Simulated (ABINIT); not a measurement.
**Cs: geometry relaxation (part 1 of 2)**

Cs (Im-3m, 1 atom in the cell), computed with Kohn-Sham DFT of a periodic cell, PBE, PseudoDojo NC SR PBE v0.4.1 standard, no spin polarisation (ABINIT 10.8.3).

The structure derives from a Materials Project entry.

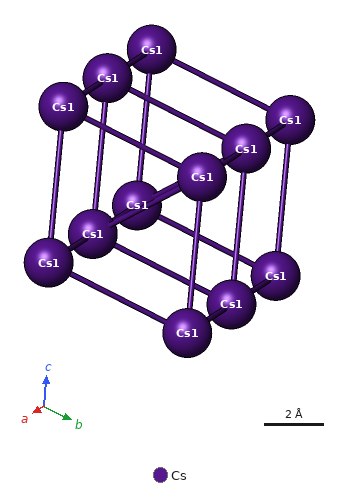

*The structure as given in the input (ball-and-stick view of the cell of the calculation, repeated 2 × 1 × 1, seen slightly off an axis; atoms are numbered from 1 in the order of the input). An atom can appear more than once, as a periodic image.*

Near neighbours in the periodic cell (some may lie outside the picture): Cs has 8 Cs at 5.42 Å.

**Input file**
```
# Pseudopotentials
pp_dirpath "./"
pseudos "Cs.upf"

# Structure
acell 3*1.0 Angstrom
rprim
    -3.1284650614     3.1284650614     3.1284650614
     3.1284650614    -3.1284650614     3.1284650614
     3.1284650614     3.1284650614    -3.1284650614
ntypat 1
znucl 55
natom 1
typat 1
chkprim 0
chksymtnons 0
tolsym 1.0e-6
xred
            0.0            0.0            0.0

# Plane-wave basis
ecut 25.0
ecutsm 0.5

# k points
kptopt 1
ngkpt 4 4 4
nshiftk 1
shiftk 0.0 0.0 0.0

# Exchange and correlation
ixc 11

# Bands and occupations
nband 9
occopt 3
tsmear 0.00183747

# SCF cycle
nstep 80
tolvrs 1.0e-12

# Output
iomode 3
prteig 0
prtebands 0
prtwf 0
prtden 0

# Relaxation
ionmov 2
optcell 2
ntime 50
tolmxf 2.0e-5
dilatmx 1.08
```

Hardware: 4 threads of Arm Neoverse V2, 24 GiB of memory available, shared host.

Launched with:
```bash
mpirun --bind-to none -np 4 abinit run.abi > log 2>&1
```

**The program's output**
```
.Version 10.8.3 of ABINIT
 Symmetries : space group Im -3 m (#229); Bravais cI (body-center cubic)
================================================================================
 Values of the parameters that define the memory need of the present run
     intxc =       0    ionmov =       2      iscf =       7    lmnmax =       8
     lnmax =       8     mgfft =      50  mpssoang =       4    mqgrid =    3001
     natom =       1  nloc_mem =       1    nspden =       1   nspinor =       1
    nsppol =       1      nsym =      48    n1xccc =    2501    ntypat =       1
    occopt =       3   xclevel =       2
       mpw =        6234          nfft =      125000          nkpt =           8
================================================================================
================================================================================

--------------------------------------------------------------------------------
------------- Echo of variables that govern the present computation ------------
--------------------------------------------------------------------------------
 -outvars: echo values of preprocessed input variables --------
            acell      1.8897261259E+00  1.8897261259E+00  1.8897261259E+00 Bohr
              amu      1.32905430E+02
          chkprim           0
      chksymtnons           0
          dilatmx      1.08000000E+00
             ecut      2.50000000E+01 Hartree
           ecutsm      5.00000000E-01 Hartree
           ionmov           2
              ixc          11
         kptrlatt        4    0    0      0    4    0      0    0    4
          kptrlen      4.09591368E+01
            natom           1
            nband           9
            ngfft          50      50      50
             nkpt           8
            nstep          80
             nsym          48
            ntime          50
           ntypat           1
           occopt           3
          optcell           2
           prtden           0
        prtebands           0
           prteig           0
            prtwf           0
            rprim     -3.1284650614E+00  3.1284650614E+00  3.1284650614E+00
                       3.1284650614E+00 -3.1284650614E+00  3.1284650614E+00
                       3.1284650614E+00  3.1284650614E+00 -3.1284650614E+00
          spgroup         229
           tolmxf      2.00000000E-05
           tolsym      1.00000000E-06
           tolvrs      1.00000000E-12
           tsmear      1.83747000E-03 Hartree
            typat      1
            znucl       55.00000

================================================================================

 chkinp: Checking input parameters for consistency.

================================================================================
== DATASET  1 ==================================================================

--- !DatasetInfo
iteration_state: {dtset: 1, }
dimensions: {natom: 1, nkpt: 8, mband: 9, nsppol: 1, nspinor: 1, nspden: 1, mpw: 6234, }
cutoff_energies: {ecut:  25.0, pawecutdg:  -1.0, }
electrons: {nelect:   9.00000000E+00, charge:   0.00000000E+00, occopt:   3.00000000E+00, tsmear:   1.83747000E-03, }
meta: {optdriver: 0, ionmov: 2, optcell: 2, iscf: 7, paral_kgb: 0, }
...

 Exchange-correlation functional for the present dataset will be:
  GGA: Perdew-Burke-Ernzerhof functional - ixc=11
  J.P.Perdew, K.Burke, M.Ernzerhof, PRL 77, 3865 (1996)

 Real(R)+Recip(G) space primitive vectors, cartesian coordinates (Bohr,Bohr^-1):
 R(1)= -5.9119422  5.9119422  5.9119422  G(1)=  0.0000000  0.0845746  0.0845746
 R(2)=  5.9119422 -5.9119422  5.9119422  G(2)=  0.0845746  0.0000000  0.0845746
 R(3)=  5.9119422  5.9119422 -5.9119422  G(3)=  0.0845746  0.0845746  0.0000000
 Unit cell volume ucvol=  8.2651458E+02 bohr^3
 Angles (23,13,12)=  1.09471221E+02  1.09471221E+02  1.09471221E+02 degrees

 getcut: wavevector=  0.0000  0.0000  0.0000  ngfft=  50  50  50
         ecut(hartree)=     29.160   => boxcut(ratio)=   2.00953

--- Pseudopotential description ------------------------------------------------
- pspini: atom type   1  psp file is ./Cs.upf
  55.00000   9.00000  171031                  znucl, zion, pspdat
12 -101130 3 -1 2414                          pspcod,pspxc,lmax,lloc,mmax
     nproj     2     2     2     2

   2.05349721E+02                                ecore*ucvol(ha*bohr**3)
--------------------------------------------------------------------------------

================================================================================

=== [ionmov= 2] Broyden-Fletcher-Goldfarb-Shanno method (forces)
================================================================================

--- Iteration: ( 1/50) Internal Cycle: (1/1)
--------------------------------------------------------------------------------

---SELF-CONSISTENT-FIELD CONVERGENCE--------------------------------------------

--- !BeginCycle
iteration_state: {dtset: 1, itime: 1, icycle: 1, }
solver: {iscf: 7, nstep: 80, nline: 4, wfoptalg: 0, }
tolerances: {tolvrs: 1.00E-12, }
...

     iter   Etot(hartree)      deltaE(h)  residm     vres2
 ETOT  1  -23.370355572973    -2.337E+01 6.308E-03 1.414E+00
 ETOT  2  -23.375220057256    -4.864E-03 2.598E-03 1.559E-01
 ETOT  3  -23.375224069239    -4.012E-06 4.034E-04 1.137E-02
 ETOT  4  -23.375224363767    -2.945E-07 1.910E-04 4.268E-03
 ETOT  5  -23.375224471475    -1.077E-07 5.298E-05 2.828E-04
 ETOT  6  -23.375224483389    -1.191E-08 7.631E-05 5.980E-07
 ETOT  7  -23.375224483470    -8.068E-11 1.958E-05 5.293E-08
 ETOT  8  -23.375224483475    -4.952E-12 2.535E-05 4.064E-09
 ETOT  9  -23.375224483474     9.415E-13 6.228E-06 4.705E-11
 ETOT 10  -23.375224483476    -2.292E-12 7.845E-06 3.417E-12
 ETOT 11  -23.375224483477    -6.750E-13 1.914E-06 2.713E-14

 At SCF step   11       vres2   =  2.71E-14 < tolvrs=  1.00E-12 =>converged.

 Cartesian components of stress tensor (hartree/bohr^3)
  sigma(1 1)=  1.61268822E-06  sigma(3 2)=  0.00000000E+00
  sigma(2 2)=  1.61268822E-06  sigma(3 1)=  0.00000000E+00
  sigma(3 3)=  1.61268822E-06  sigma(2 1)=  0.00000000E+00

--- !ResultsGS
iteration_state: {dtset: 1, itime: 1, icycle: 1, }
comment   : Summary of ground state results
lattice_vectors:
- [ -5.9119422,   5.9119422,   5.9119422, ]
- [  5.9119422,  -5.9119422,   5.9119422, ]
- [  5.9119422,   5.9119422,  -5.9119422, ]
lattice_lengths: [  10.23978,   10.23978,   10.23978, ]
lattice_angles: [109.471, 109.471, 109.471, ] # degrees, (23, 13, 12)
lattice_volume:   8.2651458E+02
convergence: {deltae: -6.750E-13, res2:  2.713E-14, residm:  1.914E-06, diffor: null, }
etotal    :  -2.33752245E+01
entropy   :   0.00000000E+00
fermie    :   4.56448871E-02
cartesian_stress_tensor: # hartree/bohr^3
- [  1.61268822E-06,   0.00000000E+00,   0.00000000E+00, ]
- [  0.00000000E+00,   1.61268822E-06,   0.00000000E+00, ]
- [  0.00000000E+00,   0.00000000E+00,   1.61268822E-06, ]
pressure_GPa:  -4.7447E-02
xred      :
- [  0.0000E+00,   0.0000E+00,   0.0000E+00, Cs]
cartesian_forces: # hartree/bohr
- [ -0.00000000E+00,  -0.00000000E+00,  -0.00000000E+00, ]
force_length_stats: {min:   0.00000000E+00, max:   0.00000000E+00, mean:   0.00000000E+00, }
...

 Integrated electronic density in atomic spheres:
 ------------------------------------------------
 Atom  Sphere_radius  Integrated_density
    1        2.00000          4.44638784

---OUTPUT-----------------------------------------------------------------------

 Cartesian coordinates (xcart) [bohr]
  0.00000000000000E+00  0.00000000000000E+00  0.00000000000000E+00
 Reduced coordinates (xred)
  0.00000000000000E+00  0.00000000000000E+00  0.00000000000000E+00
 Cartesian forces (fcart) [Ha/bohr]; max,rms= 0.00000E+00 0.00000E+00 (free atoms)
 -0.00000000000000E+00 -0.00000000000000E+00 -0.00000000000000E+00
 Gradient of E wrt nuclear positions in reduced coordinates (gred)
 -0.00000000000000E+00 -0.00000000000000E+00 -0.00000000000000E+00
 Scale of Primitive Cell (acell) [bohr]
  1.88972612590778E+00  1.88972612590778E+00  1.88972612590778E+00
 Real space primitive translations (rprimd) [bohr]
 -5.91194216051727E+00  5.91194216051727E+00  5.91194216051727E+00
  5.91194216051727E+00 -5.91194216051727E+00  5.91194216051727E+00
  5.91194216051727E+00  5.91194216051727E+00 -5.91194216051727E+00
 Unitary Cell Volume (ucvol) [Bohr^3]=  8.26514583259816E+02
 Angles (23,13,12)= [degrees]
  1.09471220634491E+02  1.09471220634491E+02  1.09471220634491E+02
 Lengths [Bohr]
  1.02397841934244E+01  1.02397841934244E+01  1.02397841934244E+01
 Stress tensor in cartesian coordinates (strten) [Ha/bohr^3]
  1.61268821958572E-06  0.00000000000000E+00  0.00000000000000E+00
  0.00000000000000E+00  1.61268821958550E-06  0.00000000000000E+00
  0.00000000000000E+00  0.00000000000000E+00  1.61268821958555E-06
 Total energy (etotal) [Ha]= -2.33752244834766E+01

--- Iteration: ( 2/50) Internal Cycle: (1/1)
--------------------------------------------------------------------------------

---SELF-CONSISTENT-FIELD CONVERGENCE--------------------------------------------

--- !BeginCycle
iteration_state: {dtset: 1, itime: 2, icycle: 1, }
solver: {iscf: 7, nstep: 80, nline: 4, wfoptalg: 0, }
tolerances: {tolvrs: 1.00E-12, }
...

     iter   Etot(hartree)      deltaE(h)  residm     vres2
 ETOT  1  -23.375224650990    -2.338E+01 5.780E-07 4.455E-04
 ETOT  2  -23.375224674153    -2.316E-08 1.736E-07 6.735E-05
 ETOT  3  -23.375224676314    -2.161E-09 2.151E-07 5.522E-06
 ETOT  4  -23.375224676460    -1.464E-10 5.208E-08 2.248E-07
 ETOT  5  -23.375224676467    -7.461E-12 6.409E-08 5.226E-09
 ETOT  6  -23.375224676466     1.673E-12 1.567E-08 1.393E-10
 ETOT  7  -23.375224676469    -3.066E-12 1.922E-08 9.371E-13

 At SCF step    7       vres2   =  9.37E-13 < tolvrs=  1.00E-12 =>converged.
```
